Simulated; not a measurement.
Geometry relaxation of BBrF₂

BBrF₂, computed with RKS PBE0-D4/def2-TZVP.

Figures and captions count atoms from 1; the log counts them from 0 in places.

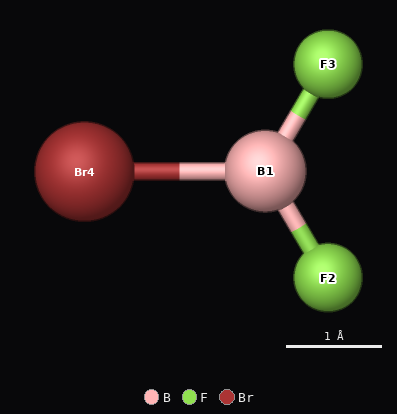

Fig. 1: The starting structure (ball-and-stick view, seen on its broad side; atoms are numbered from 1 in the order of the input). Bond lengths as drawn: B–Br 1.90 Å and B–F 1.31 Å.

Input
```yaml
crystal:
  periodic: [false, false, false]
  atoms:
    - {symbol: B, position_ang: [-1.924129, 0.166578, 0.006977]}
    - {symbol: F, position_ang: [-1.894319, -0.488090, -1.126109]}
    - {symbol: F, position_ang: [-1.727262, 1.460674, 0.004540]}
    - {symbol: Br, position_ang: [-2.272106, -0.750090, 1.638467]}
basis:
  gaussian: {orbitals: def2-TZVP}
hamiltonian: {xc: pbe0, dispersion: d4}
relax: {f_tol: 0.005, max_steps: 200}
```

Machine: 8 threads of AMD EPYC, 31 GiB of memory available, shared host.

Launched with:
```bash
dft run in.yaml --threads 8 --pin off --events-out ev --progress --plain --max-ram 19148MiB
```

Output
```
Functional definition: PBE0
  name "PBE0"
  cite "Adamo & Barone, J. Chem. Phys. 110, 6158 (1999) doi:10.1063/1.478522"
  cite "Perdew, Burke & Ernzerhof, Phys. Rev. Lett. 77, 3865 (1996) doi:10.1103/PhysRevLett.77.3865"
  parent pbe
  parameter a = 0.25
  parameter kappa = 0.804
  parameter beta = 0.06672455060314922
  exchange = (1 - a)*pbe_x(kappa = kappa, mu = beta*pi^2/3) + a*exact_x
  correlation = pbe_c(beta = beta)
894 factors; their error is unknown
mean field evaluation 1: about -76146.7407 eV, gradient 3.8e1 eV
mean field evaluation 2: about -76144.7337 eV, gradient 5.5e1 eV
mean field evaluation 4: about -76148.5955 eV, gradient 8.9e-1 eV
mean field evaluation 8: about -76148.5974 eV, gradient 5.1e-3 eV
mean field evaluation 16: about -76149.0584 eV, gradient 1.8e-5 eV
mean field -76149.05837364 eV, -2798.4262795456 hartree, gradient 1.8e-5 eV, S^2 0.000000; 0 other end points of the search recorded, 0 dependent functions left out
the calculation of the forces begins
reference -76149.05839740 eV, -2798.4262804189 hartree; 29, 29 occupied and 112, 112 virtual orbitals, 894 factors
relax step   1: F+E_penalty+E_count = -76149.11847167 eV  Δ(F+E_penalty+E_count) = +0.000e0 eV  max|allowed force component| = 6.632e-2 eV/Å  Δτ_max = 0.0000 Å  (26 SCF iters, accepted)
these checks for a lower state are left out or cut short: starts, cluster_reference, orbital_swaps, neighbouring_geometries, increment
894 factors; their error is unknown
mean field -76149.04265657 eV, -2798.4257019541 hartree, gradient 1.7e-5 eV, S^2 0.000000; 0 other end points of the search recorded, 0 dependent functions left out
the calculation of the forces begins
reference -76149.04268035 eV, -2798.4257028277 hartree; 29, 29 occupied and 112, 112 virtual orbitals, 894 factors
relax step   2: F+E_penalty+E_count = -76149.10275328 eV  Δ(F+E_penalty+E_count) = +1.572e-2 eV  max|allowed force component| = 5.913e-1 eV/Å  Δτ_max = 0.0440 Å  (29 SCF iters, rejected (line search))
these checks for a lower state are left out or cut short: starts, cluster_reference, orbital_swaps, neighbouring_geometries, increment
894 factors; their error is unknown
mean field -76149.05856754 eV, -2798.4262866714 hartree, gradient 1.4e-5 eV, S^2 0.000000; 0 other end points of the search recorded, 0 dependent functions left out
the calculation of the forces begins
reference -76149.05859131 eV, -2798.4262875447 hartree; 29, 29 occupied and 112, 112 virtual orbitals, 894 factors
relax step   3: F+E_penalty+E_count = -76149.11866520 eV  Δ(F+E_penalty+E_count) = -1.935e-4 eV  max|allowed force component| = 3.893e-3 eV/Å  Δτ_max = 0.0043 Å  (31 SCF iters, accepted)
894 factors; their error is unknown
mean field evaluation 32: about -76148.5973 eV, gradient 4.1e-1 eV
```

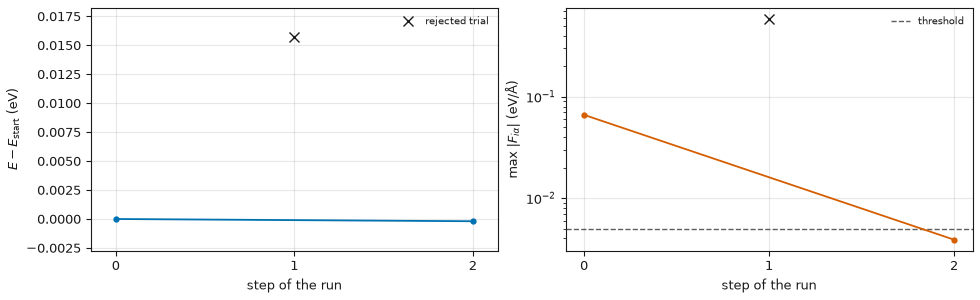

Fig. 2: Progress of the relaxation, step by step (the first geometry is step 0 here and step 1 in the log). B1 moves most after the best rigid fit: 0.004 Å. Largest moves by element: B 0.004 Å, F 0.002 Å, Br 0.001 Å. The energy falls by next to nothing (0.0 eV) in 2 geometry steps. Largest force component: 0.066 eV/Å at the start, 0.0039 eV/Å at the end. The line search rejected the trial step at point 1 (counted from 0) and went back. (Atoms are counted from 1 in the order of the input.)

```
mean field -76149.05856754 eV, -2798.4262866714 hartree, gradient 1.4e-5 eV, S^2 0.000000; 1 other end points of the search recorded, 0 dependent functions left out
the calculation of the forces begins
reference -76149.05859131 eV, -2798.4262875447 hartree; 29, 29 occupied and 112, 112 virtual orbitals, 894 factors
Total energy: -76149.11868896 eV, -2798.4284960929 hartree
Atom 0 at    -1.928407     0.166984     0.006951 Å, force    -0.000736    -0.001822     0.003534 eV/Å
Atom 1 at    -1.892657    -0.487823    -1.125938 Å, force    -0.000014     0.000109     0.000313 eV/Å
Atom 2 at    -1.725661     1.460191     0.004249 Å, force    -0.000070    -0.000460     0.000046 eV/Å
Atom 3 at    -2.271092    -0.750279     1.638613 Å, force     0.000820     0.002174    -0.003893 eV/Å
Dipole moment:    -0.010064    -0.026945     0.047922 e Å
```

Trajectory as extended XYZ (Å, eV, eV/Å), 3 frames, from step=1 to step=3
```
4
Properties=species:S:1:pos:R:3:forces:R:3 step=1 energy=-76149.11847
B    -1.9241    0.1666    0.0070   -0.0663   0.0000   0.0123
F    -1.8943   -0.4881   -1.1261    0.0246   0.0040   0.0008
F    -1.7273    1.4607    0.0045    0.0236  -0.0069  -0.0050
Br   -2.2721   -0.7501    1.6385    0.0182   0.0030  -0.0080
4
Properties=species:S:1:pos:R:3:forces:R:3 step=2 energy=-76149.10275 accepted=F
B    -1.9674    0.1731    0.0021    0.5913  -0.0756   0.0442
F    -1.8780   -0.4904   -1.1243   -0.2187   0.0601   0.0163
F    -1.7109    1.4582    0.0062   -0.2253  -0.0161  -0.0276
Br   -2.2615   -0.7518    1.6399   -0.1473   0.0317  -0.0329
4
Properties=species:S:1:pos:R:3:forces:R:3 step=3 energy=-76149.11867
B    -1.9284    0.1670    0.0070   -0.0007  -0.0018   0.0035
F    -1.8927   -0.4878   -1.1259    0.0000   0.0001   0.0003
F    -1.7257    1.4602    0.0042   -0.0001  -0.0005   0.0000
Br   -2.2711   -0.7503    1.6386    0.0008   0.0022  -0.0039
```

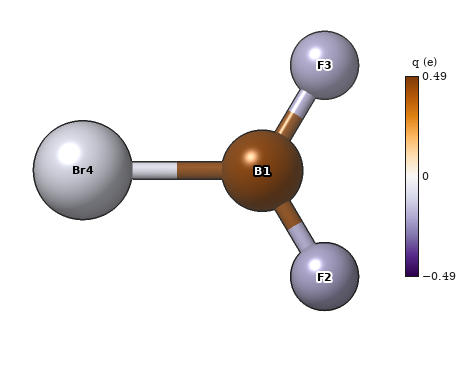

Fig. 3: Mulliken charges, as the colour of each atom (ball-and-stick view, seen on its broad side; atoms are numbered from 1 in the order of the input; Mulliken charges depend strongly on the basis). By element: B +0.47, F −0.20 and Br −0.07 e.

Results in brief

| quantity | value |
| --- | --- |
| outcome | converged |
| total energy | −76149.1187 eV |
| mean-field energy | −76149.0586 eV |
| dispersion energy | −0.0601 eV |
| SCF solution under orbital rotations | stable |
| largest force (length of the vector) at the end | 0.005 eV/Å |
| dipole moment | 0.27 D |
| wall time | 2.8 s (CPU time 17 s) |
| peak memory | 0.48 GiB |
